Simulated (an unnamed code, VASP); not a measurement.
## NaCl in two plane-wave programs

One calculation is typed for both programs; each brings its own data sets and cutoff. How far apart do they land? The cell comes out of the VASP series on this material, whose earlier steps may have relaxed, scaled or displaced it; both programs get it as it stands.

Program: the unnamed code. Level of theory: plane waves, with VASP 6.6.1 beside it; single point at PBEsol, single point at PBEsol, spin-orbit coupling and band structure at PBEsol. Results are calculated unless marked as measured.

**1. Set-up**

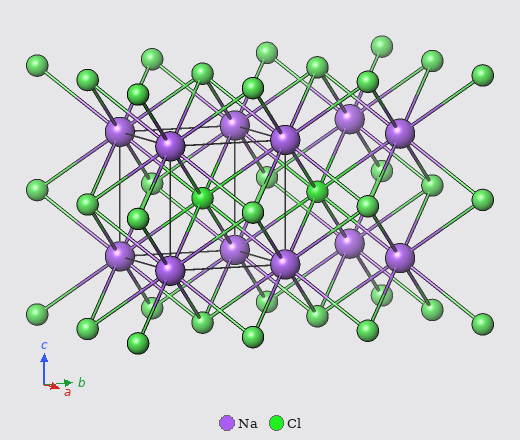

The starting structure, seen slightly off an axis (sodium purple, chlorine green). 1×2×1 cells are drawn. Some periodic images of atoms are drawn too.

**2. The unnamed code: single point, PBEsol**

The unnamed code runs on its default PAW (the set named soft_2) files.

With cell and atoms fixed, the geometry can't cause a difference; cores, projectors, grids and the points listed under the comparison can.

input.yaml reads:

```yaml
crystal:
  lattice:
    - [3.50219, 0.0, 0.0]
    - [0.0, 3.50219, 0.0]
    - [0.0, 0.0, 3.50219]
  atoms:
    - { symbol: Na, position: [0.0, 0.0, 0.0] }
    - { symbol: Cl, position: [0.5, 0.5, 0.5] }
hamiltonian:
  xc: pbesol
  pseudopotentials: { kind: paw }
kpoints:
  mp_grid: { grid: [8, 8, 8] }
scf:
  occupations: { method: gaussian, width: 0.02 }
  n_extra_bands: 4
output:
  forces: true
  stress: true
  eigenvalues: true
```

Command:

```bash
$ dft run input.yaml --threads 2 --pin off --max-ram 4608MiB --backend cpu --events-out ev --progress --plain --runs-dir out
```

Numbers of over 12 decimals in the logs are rounded to 6 here.

The log of the run:

```text
scf.n_extra_bands = 4 over 8 filled bands (N_el = 16.0): the run solves 12 bands
Engine: dft, aarch64-unknown-linux-gnu
Pseudopotentials: kind: paw
Pseudopotential: Na, paw, valence charge 9, recommended cutoff 420 eV (normal), Na.paw
Pseudopotential: Cl, paw, valence charge 7, recommended cutoff 420 eV (normal), Cl.paw
Functional definition: PBEsol
  exchange = pbesol_x
  correlation = pbesol_c
Crystal: 2 atoms, lattice volume = 42.956 Å³
Basis set: ecut = 420 eV, 847 PW (Γ), exchange–correlation on 48×48×48 points (8 copies of the dense FFT grid, shifted against one another)
Bands: 12, of which v1, the nominal top of the filled ones, is band 8 counted from 1 (7 counted from 0)
Symmetry: 48 space group operations
Space group: Pm-3m (ITA 221), of the structure as read, at distance tolerance 3.5e-5 Å
k-points: 35 of 512
Non-local potential: Na, projectors of the file, l = 0: 3, l = 1: 2, l = 2: 1
Non-local potential: Cl, projectors of the file, l = 0: 2, l = 1: 2, l = 2: 2
PAW form: soft (Blöchl's): semilocal exchange-correlation on the pseudo side does not see the compensation charge
PAW frozen core: Na, regenerated for the run's functional, and the local potential with it (the file was generated under x = pbe(κ = 0.804, μ = 0.219515), c = pbe(β = 0.066725))
PAW frozen core: Cl, regenerated for the run's functional, and the local potential with it (the file was generated under x = pbe(κ = 0.804, μ = 0.219515), c = pbe(β = 0.066725))
PAW one-centre angular grid: Na, 110 points (default); XC on 64 Gauss nodes
PAW one-centre angular grid: Cl, 110 points (default); XC on 64 Gauss nodes
Initial density: superposition of atomic densities (neutral atoms: chi_scale 0, normalization atom), corrected by the library's trained network
Initial wavefunctions: pseudopotential atomic-orbital guess
Functional: x = pbesol(κ = 0.804, μ = 0.123457), c = pbesol(β = 0.046)
SCF iter   1: F=—  HF=-2540.012663 eV  |F-HF|=—  |Δ(HF+E_count)|=         —  Δρ=3.17e-3  dr2=4.91e-3  ethr=1.77e-3  ⟨swp⟩=6.0  Hψ=2489  notcnv=0
preconditioner: auto → none  [insulator: Δε(μ)=3.755 eV  Ē_g=13.229 eV  σ=0.020 eV  W_gap=1.00  n_scr=6 (ndim 8)  ℏωp=16.0 eV  f_vac=0.013  D(μ)=0.00/eV (n_scr^D=0)  ε∞_Penn≈2.5]
SCF iter   2: F=—  HF=-2540.009529 eV  |F-HF|=—  |Δ(HF+E_count)|=   3.13e-3  Δρ=1.30e-3  dr2=9.07e-4  ethr=3.07e-5  ⟨swp⟩=2.4  Hψ=992  notcnv=0
SCF iter   3: F=—  HF=-2540.009422 eV  |F-HF|=—  |Δ(HF+E_count)|=   1.07e-4  Δρ=7.65e-4  dr2=3.44e-4  ethr=5.67e-6  ⟨swp⟩=2.0  Hψ=700  notcnv=0
SCF iter   4: F=—  HF=-2540.009298 eV  |F-HF|=—  |Δ(HF+E_count)|=   1.24e-4  Δρ=1.30e-4  dr2=5.40e-6  ethr=2.15e-6  ⟨swp⟩=2.0  Hψ=522  notcnv=0
SCF iter   5: F=—  HF=-2540.009269 eV  |F-HF|=—  |Δ(HF+E_count)|=   2.88e-5  Δρ=5.46e-5  dr2=2.11e-6  ethr=3.37e-8  ⟨swp⟩=2.1  Hψ=566  notcnv=0
SCF iter   6: F=—  HF=-2540.009268 eV  |F-HF|=—  |Δ(HF+E_count)|=   5.10e-7  Δρ=1.93e-5  dr2=2.53e-7  ethr=1.32e-8  ⟨swp⟩=2.0  Hψ=498  notcnv=0
SCF iter   7: F=-2540.009268 eV  HF=-2540.009268 eV  |F-HF|=5.60e-9  |Δ(HF+E_count)|=   6.22e-8  Δρ=3.97e-6  dr2=1.00e-8  ethr=6.25e-10  ⟨swp⟩=4.0  Hψ=1225  notcnv=0
SCF 1 converged in 7 iterations: F = -2540.009268 eV  dr2 = 1.00e-8
  greatest PAW one-centre occupation: 0.999 electrons in one spin orbital (limit 2), on the Na atom at site 0 (counted from 0), in its partial waves of l = 0
SCF converged after 7 iterations
Free energy (F): -2540.009268 eV
Harris-Foulkes:  -2540.009268 eV  (|F-HF|=5.60e-9)
Internal energy: -2540.009268 eV  (E = F + TS)
E sigma→0 (E₀):  -2540.009268 eV
Fermi energy:    4.205691 eV
--- Per-component energies (eV) ---
  E_band       = -228.633706
  E_kinetic    = 282.130709
  E_local      = -1474.194048  (includes V_loc(G=0)·N_el)
  E_nonlocal   = 144.649827
  E_hartree    = 513.414973
  E_xc         = -144.854795
  E_vxc        = -171.666682  (∫ρ·V_xc dr)
  E_paw        = -895.281158  (= ΣΔE_a)
  E_vpaw       = -36.383944  (= ΣTr[D̂ρ^β])
  E_aug_tail   = 0.000071  (compensation charges beyond the density's cutoff)
  E_ewald      = -966.007972
  E_core_change = 0.133126  (= ΣΔE_core)
  E_smearing   = -0.000000  (= −TS)
  E_closure    = 0.000000  (closes the sum)
  Σ components = -2540.009268   (vs F -2540.009268, Δ=0.00e0)
--- Forces (eV/Å), atoms counted from 1 ---
  atom   1  Na    -0.00000000     0.00000000     0.00000000
  atom   2  Cl     0.00000000    -0.00000000     0.00000000
  max |Σ_I F_I| component: 6.17e-30 eV/Å
--- Stress (GPa, compression-positive) ---
       -1.224327      -0.000000       0.000000
       -0.000000      -1.224327       0.000000
        0.000000       0.000000      -1.224327
  P = ⅓ Tr σ = -1.2243 GPa (-12.243 kbar)
--- Band table (eV; the first three rows and the last of 35) ---
  k-point 0: bands = [... 4 lower, -11.0826, 1.7858, 1.7858, 1.7858, 6.1254, 10.6326, 10.6326, 17.7827]
  k-point 1: bands = [... 4 lower, -11.0329, 1.2812, 1.8192, 1.8192, 6.5791, 10.8022, 10.9711, 16.3808]
  k-point 2: bands = [... 4 lower, -10.9084, 0.3318, 1.9020, 1.9020, 7.4837, 11.2960, 11.4846, 15.0918]
  k-point 34: bands = [... 4 lower, -10.1728, 0.4072, 0.4072, 0.4072, 9.2200, 9.2200, 9.2200, 13.9703]
```

The job ended after 1.1 s (2 threads of Arm Neoverse N1, shared host; peak memory 0.26 GiB).

The run ends at a pressure of -1.22 GPa.

**3. VASP: single point, PBEsol**

The same cell, functional, mesh and smearing now go to VASP, with its own data sets and cutoff.

Lines of VASP's logs that name or quote its potential files are left out.

INCAR reads:

```
SYSTEM = NaCl
PREC = Accurate
ENCUT = 400
EDIFF = 1E-08
NELM = 100
ISMEAR = 0
SIGMA = 0.02
LREAL = .FALSE.
ALGO = Normal
GGA = PS
NBANDS = 13
LORBIT = 11
LWAVE = .FALSE.
LCHARG = .FALSE.
KPAR = 4
```

POSCAR reads:

```
NaCl
1.0
    3.5021900000      0.0000000000      0.0000000000
    0.0000000000      3.5021900000      0.0000000000
    0.0000000000      0.0000000000      3.5021900000
Na Cl
1 1
Direct
    0.0000000000      0.0000000000      0.0000000000
    0.5000000000      0.5000000000      0.5000000000
```

KPOINTS reads:

```
Automatic mesh
0
Gamma
8 8 8
0 0 0
```

KPOINTS_OPT reads:

```
points round the band edges
26
Reciprocal
  0.5000000000   0.5000000000   0.0000000000 1
  0.0000000000   0.0000000000   0.0000000000 1
  0.4955408732   0.5000000000   0.0000000000 1
  0.5044591268   0.5000000000   0.0000000000 1
  0.5000000000   0.4955408732   0.0000000000 1
  0.5000000000   0.5044591268   0.0000000000 1
  0.5000000000   0.5000000000  -0.0044591268 1
  0.5000000000   0.5000000000   0.0044591268 1
  0.4832782745   0.5000000000   0.0000000000 1
  0.5167217255   0.5000000000   0.0000000000 1
  0.5000000000   0.4832782745   0.0000000000 1
  0.5000000000   0.5167217255   0.0000000000 1
  0.5000000000   0.5000000000  -0.0167217255 1
  0.5000000000   0.5000000000   0.0167217255 1
 -0.0044591268   0.0000000000   0.0000000000 1
  0.0044591268   0.0000000000   0.0000000000 1
  0.0000000000  -0.0044591268   0.0000000000 1
  0.0000000000   0.0044591268   0.0000000000 1
  0.0000000000   0.0000000000  -0.0044591268 1
  0.0000000000   0.0000000000   0.0044591268 1
 -0.0167217255   0.0000000000   0.0000000000 1
  0.0167217255   0.0000000000   0.0000000000 1
  0.0000000000  -0.0167217255   0.0000000000 1
  0.0000000000   0.0167217255   0.0000000000 1
  0.0000000000   0.0000000000  -0.0167217255 1
  0.0000000000   0.0000000000   0.0167217255 1
```

The projector-augmented-wave data sets are Na_pv and Cl (PBE family, release 64).

Command:

```bash
$ mpirun -np 4 vasp_std
```

The log of the run:

```text
[banner, memory and clock lines left out]
running    4 mpi-ranks, on    1 nodes
 distrk:  each k-point on    1 cores,    4 groups
 distr:  one band on    1 cores,    1 groups

 POSCAR found type information on POSCAR NaCl
 POSCAR found :  2 types and       2 ions
|                                                                             |
|               ----> ADVICE to this user running VASP <----                  |
|                                                                             |
|     You enforced a specific xc type in the INCAR file but a different       |
|     [... a line on the potential file left out ...]
|     I HOPE YOU KNOW WHAT YOU ARE DOING!                                     |
|                                                                             |

 LDA part: xc-table for (Slater+PW92), standard interpolation
 POSCAR, INCAR and KPOINTS ok, starting setup
 FFT: planning ... GRIDC
 FFT: planning ... GRID_SOFT
 FFT: planning ... GRID
 WAVECAR not read
 entering main loop
       N       E                     dE             d eps       ncg     rms          rms(c)
DAV:   1     0.849892987224E+02    0.84989E+02   -0.62759E+03   931   0.915E+02
DAV:   2    -0.684413203844E+00   -0.85674E+02   -0.78650E+02  1024   0.236E+02
DAV:   3    -0.683900285551E+01   -0.61546E+01   -0.61188E+01  1155   0.644E+01
DAV:   4    -0.693562467707E+01   -0.96622E-01   -0.96578E-01  1005   0.893E+00
DAV:   5    -0.693780274740E+01   -0.21781E-02   -0.21780E-02  1151   0.130E+00    0.212E+00
DAV:   6    -0.674989123242E+01    0.18791E+00   -0.26777E-01  1146   0.386E+00    0.143E+00
DAV:   7    -0.672409816898E+01    0.25793E-01   -0.75217E-02  1235   0.193E+00    0.950E-01
DAV:   8    -0.672307560394E+01    0.10226E-02   -0.87467E-03   955   0.934E-01    0.348E-01
DAV:   9    -0.672289823942E+01    0.17736E-03   -0.37437E-04  1085   0.150E-01    0.187E-01
DAV:  10    -0.672292155666E+01   -0.23317E-04   -0.21659E-04  1005   0.906E-02    0.226E-02
DAV:  11    -0.672291857267E+01    0.29840E-05   -0.11951E-05  1065   0.268E-02    0.594E-03
DAV:  12    -0.672291864332E+01   -0.70652E-07   -0.90919E-07  1020   0.678E-03    0.507E-03
DAV:  13    -0.672291883101E+01   -0.18769E-06   -0.68062E-08  1070   0.176E-03    0.166E-04
DAV:  14    -0.672291881920E+01    0.11805E-07   -0.22326E-09   625   0.615E-04    0.561E-05
DAV:  15    -0.672291881853E+01    0.67462E-09   -0.17243E-10   555   0.146E-04
   1 F= -.67229188E+01 E0= -.67229188E+01  d E =-.111850E-16
 Start KPOINTS_OPT (optional k-point list driver)
k-point batch [1-26\26]
       N       E                     dE             ncg
DAV:   1    -0.167042385446E+04   -0.83758E+04      692
DAV:   2    -0.375248715658E+04   -0.20821E+04      731
DAV:   3    -0.391525716632E+04   -0.16277E+03      831
DAV:   4    -0.391767778571E+04   -0.24206E+01      741
DAV:   5    -0.391773278747E+04   -0.55002E-01      831
DAV:   6    -0.391773477087E+04   -0.19834E-02      764
DAV:   7    -0.391773485630E+04   -0.85428E-04      865
DAV:   8    -0.391773485981E+04   -0.35126E-05      776
DAV:   9    -0.391773485997E+04   -0.16124E-06      772
DAV:  10    -0.391773485998E+04   -0.82505E-08      509
```

Parts of OUTCAR (step 3):

```text
ion  position               nearest neighbor table
   1  0.000  0.000  0.000-
   2  0.500  0.500  0.500-

  LATTYP: Found a simple cubic cell.
 ALAT       =     3.5021900000

 Subroutine GETGRP returns: Found 48 space group operations
 (whereof 48 operations were pure point group operations)

The static configuration has the point symmetry O_h .

 Found     35 irreducible k-points:

   k-points           NKPTS =     35   k-points in BZ     NKDIM =     35   number of bands    NBANDS=     13

   dimension x,y,z NGX =    24 NGY =   24 NGZ =   24
   dimension x,y,z NGXF=    48 NGYF=   48 NGZF=   48

   ENCUT  =  400.0 eV  29.40 Ry    5.42 a.u.   5.71  5.71  5.71*2*pi/ulx,y,z

   NELECT =      14.0000    total number of electrons

 k-points in reciprocal lattice and weights: Automatic mesh
   0.00000000  0.00000000  0.00000000       0.002
   0.12500000  0.00000000  0.00000000       0.012
   0.25000000  0.00000000  0.00000000       0.012
   0.37500000  0.00000000  0.00000000       0.012
   0.50000000  0.00000000  0.00000000       0.006
   0.12500000  0.12500000  0.00000000       0.023
   0.25000000  0.12500000  0.00000000       0.047
   0.37500000  0.12500000  0.00000000       0.047
   0.50000000  0.12500000  0.00000000       0.023
[...]
0.50000000  0.50000000  0.37500000       0.012
   0.50000000  0.50000000  0.50000000       0.002

 average (electrostatic) potential at core
       1 -47.2064       2 -93.1121

 E-fermi :   0.4802

 k-point     1 :       0.0000    0.0000    0.0000
  band No.  band energies     occupation
    ...
      3     -21.5097      2.00000
      4     -13.0001      2.00000
      5      -0.1286      2.00000
      6      -0.1286      2.00000
      7      -0.1286      2.00000
      8       4.2060      0.00000
      9       8.7802      0.00000
     10       8.7802      0.00000
     11      15.9540      0.00000
     12      15.9540      0.00000
    ...

 k-point     2 :       0.1250    0.0000    0.0000
  band No.  band energies     occupation
    ...
      3     -21.5094      2.00000
      4     -12.9501      2.00000
      5      -0.6344      2.00000
      6      -0.0952      2.00000
      7      -0.0952      2.00000
      8       4.6606      0.00000
      9       8.9526      0.00000
     10       9.1167      0.00000
     11      14.6473      0.00000
     12      14.6473      0.00000
    ...

 k-point     3 :       0.2500    0.0000    0.0000
  band No.  band energies     occupation
    ...
      3     -21.5083      2.00000
      4     -12.8247      2.00000
      5      -1.5857      2.00000
      6      -0.0124      2.00000
      7      -0.0124      2.00000
      8       5.5676      0.00000
      9       9.4561      0.00000
     10       9.6102      0.00000
     11      13.3353      0.00000
     12      13.3353      0.00000
    ...

  Total       -0.3762892     -0.3762892     -0.3762892     -0.0000000     -0.0000000      0.0000000
  in kB      -14.0350261    -14.0350261    -14.0350261     -0.0000000     -0.0000000      0.0000000
  external PRESSURE =     -14.0350261 kB  Pullay stress =       0.0000000 kB

  energy-cutoff  :      400.00
  volume of cell :       42.96
      direct lattice vectors                 reciprocal lattice vectors
     3.502190000  0.000000000  0.000000000     0.285535622  0.000000000  0.000000000
     0.000000000  3.502190000  0.000000000     0.000000000  0.285535622  0.000000000
     0.000000000  0.000000000  3.502190000     0.000000000  0.000000000  0.285535622

 POSITION                                       TOTAL-FORCE (eV/Angst)
 -----------------------------------------------------------------------------------
      0.00000      0.00000      0.00000         0.000000      0.000000      0.000000
      1.75110      1.75110      1.75110         0.000000      0.000000      0.000000
 -----------------------------------------------------------------------------------
    total drift:                                0.000000     -0.000000     -0.000000

  FREE ENERGIE OF THE ION-ELECTRON SYSTEM (eV)
  ---------------------------------------------------
  free  energy   TOTEN  =        -6.7229188185 eV

  energy  without entropy=       -6.7229188185  energy(sigma->0) =       -6.72291882

 total charge
# of ion       s       p       d       tot
------------------------------------------
    1        0.034   5.972   0.000   6.006
    2        1.582   3.529   0.000   5.111
--------------------------------------------------
tot          1.617   9.500   0.000  11.117

[... 3 further parts left out ...]
```

The run ends at a pressure of -1.40 GPa.

**4. Differences**

Known differences besides the PAW data sets themselves: the data sets hold 16 valence electrons in the unnamed code (default PAW (the set named soft_2) files) and 14 in VASP; the cutoff is 420 eV in the unnamed code and 400 eV in VASP; the unnamed code makes its cores anew for this functional, VASP keeps those of its PBE data sets; VASP leaves aspherical gradient terms in its spheres out (LASPH is not set), the unnamed code keeps them. Total energies have different zeros and are not compared.

Both answers:

| quantity | unnamed code | VASP | difference |
| --- | --- | --- | --- |
| pressure (GPa) | -1.22 | -1.40 | +0.18 |
| gap on the k mesh (eV) | 3.840 | 3.834 | +0.005 |

**5. VASP: single point, PBEsol, spin-orbit coupling**

A single point gives forces, pressure and levels at one fixed geometry, so differences don't come from the geometry; what else differs is listed under the comparison.

Changes to INCAR since step 3:

```diff
@@ -10,3 +10,8 @@
 GGA = PS
-NBANDS = 13
+LNONCOLLINEAR = .TRUE.
+MAGMOM = 0 0 0 0 0 0
+NBANDS = 26
+GGA_COMPAT = .FALSE.
+LASPH = .TRUE.
+LSORBIT = .TRUE.
 LORBIT = 11
```

POSCAR is that of step 3.

KPOINTS is that of step 3.

KPOINTS_OPT is that of step 3.

Command:

```bash
$ mpirun -np 4 vasp_ncl
```

The log of the run:

```text
[banner, memory and clock lines left out]
running    4 mpi-ranks, on    1 nodes
[...]
[... a notice as in an earlier step ...]

 LDA part: xc-table for (Slater+PW92), standard interpolation
 POSCAR, INCAR and KPOINTS ok, starting setup
[...]
entering main loop
       N       E                     dE             d eps       ncg     rms          rms(c)
DAV:   1     0.118858607490E+03    0.11886E+03   -0.58152E+03  1892   0.934E+02
DAV:   2     0.503121392813E+01   -0.11383E+03   -0.10532E+03  1942   0.281E+02
DAV:   3    -0.664442182248E+01   -0.11676E+02   -0.11539E+02  2246   0.948E+01
DAV:   4    -0.693248532341E+01   -0.28806E+00   -0.28748E+00  2088   0.161E+01
[...]
DAV:  18    -0.672475524094E+01   -0.37734E-07   -0.40889E-08  2208   0.225E-03    0.119E-03
DAV:  19    -0.672475521892E+01    0.22028E-07   -0.38964E-09  1040   0.751E-04    0.155E-04
DAV:  20    -0.672475521377E+01    0.51496E-08   -0.86010E-10  1018   0.283E-04
   1 F= -.67247552E+01 E0= -.67247552E+01  d E =-.248650E-11  mag=     0.0000    -0.0000     0.0000
 Start KPOINTS_OPT (optional k-point list driver)
k-point batch [1-26\26]
       N       E                     dE             ncg
DAV:   1    -0.939759846858E+03   -0.69615E+04     1408
DAV:   2    -0.379676504532E+04   -0.28570E+04     1468
DAV:   3    -0.409201452880E+04   -0.29525E+03     1582
DAV:   4    -0.409885640751E+04   -0.68419E+01     1472
[...]
DAV:   9    -0.409902101959E+04   -0.83258E-06     1710
DAV:  10    -0.409902101962E+04   -0.29833E-07     1482
DAV:  11    -0.409902101962E+04   -0.31387E-08     1066
```

Parts of OUTCAR (step 5):

```text
  Total       -0.3755991     -0.3755991     -0.3755991     -0.0000000      0.0000000     -0.0000000
  in kB      -14.0092858    -14.0092858    -14.0092858     -0.0000000      0.0000000     -0.0000000
  external PRESSURE =     -14.0092858 kB  Pullay stress =       0.0000000 kB

  FREE ENERGIE OF THE ION-ELECTRON SYSTEM (eV)
  ---------------------------------------------------
  free  energy   TOTEN  =        -6.7247552138 eV

  energy  without entropy=       -6.7247552138  energy(sigma->0) =       -6.72475521

 magnetization (x)
# of ion       s       p       d       tot
------------------------------------------
    1        0.000   0.000   0.000   0.000
    2        0.000   0.000   0.000   0.000
--------------------------------------------------
tot          0.000   0.000   0.000   0.000

 magnetization (y)
# of ion       s       p       d       tot
------------------------------------------
    1       -0.000   0.000   0.000  -0.000
    2       -0.000   0.000   0.000  -0.000
--------------------------------------------------
tot         -0.000   0.000   0.000  -0.000

 magnetization (z)
# of ion       s       p       d       tot
------------------------------------------
    1       -0.000   0.000   0.000   0.000
    2        0.000   0.000   0.000   0.000
--------------------------------------------------
tot         -0.000   0.000   0.000   0.000

[... 2 parts as in an earlier step ...]

[... 2 further parts left out ...]
[key lines of the parts left out:]
E-fermi :   0.4552
```

The run ends at a pressure of -1.40 GPa.

(Continued in part 2 of 2.)

[Lines on the potential files, build, host, timing and source positions are cut from VASP's logs without a mark.]

[Logs are printed without paths, hosts, clocks, repeated set-up lines and the standing remarks that a program may print on its own settings, such as how far it seeks lower states.]

[Hosts, paths, dates, database ids (printed as entryN), source tags and the programs' standing remarks are cut or masked in the printed files.]
